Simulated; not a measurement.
# From density of states to photoemission: 1H-MoTe₂ monolayer

1H-MoTe₂ monolayer; a = 3.560 Å in the plane. Calculated with the LDA functional (a plane-wave cutoff of 420 eV and 12 × 12 × 1 k-points). Each shell's density of states is weighted with its atomic cross section and its angular factor (unpolarised light, analyser at 90°) and broadened (Gaussian of 0.45 eV, Lorentzian of 0.1 eV growing by 0.05 eV per eV of depth). Atoms further below the surface count less.

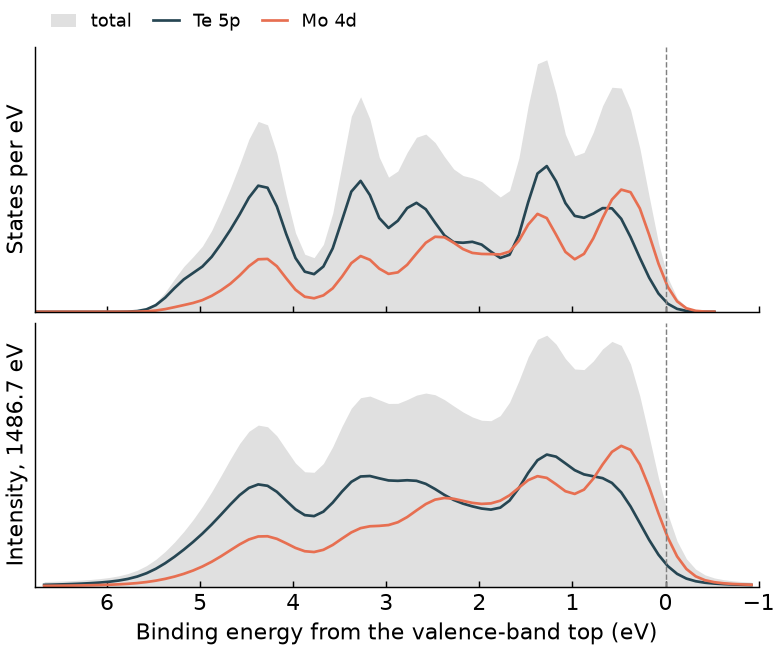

Of the intensity that the plotted states yield at 1486.7 eV no shell's share differs by more than 8 points from its share of the states, so the spectrum follows the density of states. In the plot the spectrum peaks at 0.6 eV (Mo 4d, 55 %), 1.3 eV (Te 5p, 53 %), 2.6 eV (Te 5p, 53 %), 3.2 eV (Te 5p, 58 %) and 4.4 eV (Te 5p, 63 %). Another strong line lies outside the plot: Te 5s at 10.7 eV.

Kohn–Sham levels stand in for ionisation energies here, which is an approximation. The run has no spin–orbit coupling, which matters for Te.

The run (SCF, states at listed k-points, fields at the nuclei and DOS, LDA, Te2Mo, 3 atoms, k-mesh 12×12×1, cutoff 420 eV) took 18 s on 2 threads of Arm Neoverse V2, shared host.
